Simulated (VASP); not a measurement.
# Where the states of GaSb lie

GaSb (space group F4̄3m, No. 216), with a = 6.162 Å. An optB86b-vdW calculation by VASP (9 × 9 × 9 k-points). The cell was relaxed with optB86b-vdW. Zero is the Fermi level.

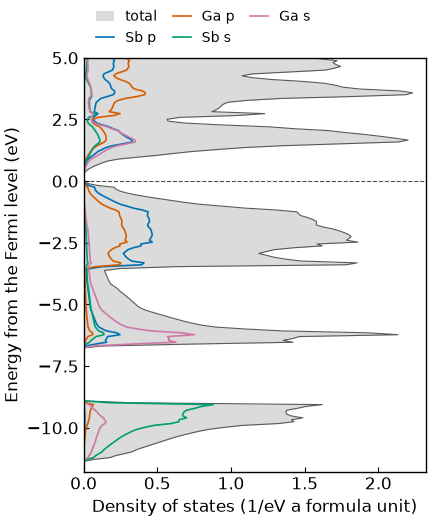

At the Fermi level there are 0 states per eV and formula unit. The Fermi level lies in a dip, since the 2 eV below it average 0.92. The filled states reach without a break from zero down to about −6.7 eV and hold 6 electrons a formula unit. The next group, from −11.3 to −9.0 eV, holds 2 electrons: mainly Sb s (about 45 %). The run's other 10 electrons a formula unit lie deeper. The curves by orbital and the shares of the total count only what lies inside spheres round the atoms; the rest lies between them. The run leaves out spin–orbit coupling, which for Sb splits and shifts bands noticeably.

Measured cost: 35 s on 2 MPI ranks of AMD EPYC 7R43 (Zen 3), shared host (VASP, SCF and DOS, optB86b-vdW, GaSb, 2 atoms, k-mesh 9×9×9, cutoff 400 eV).
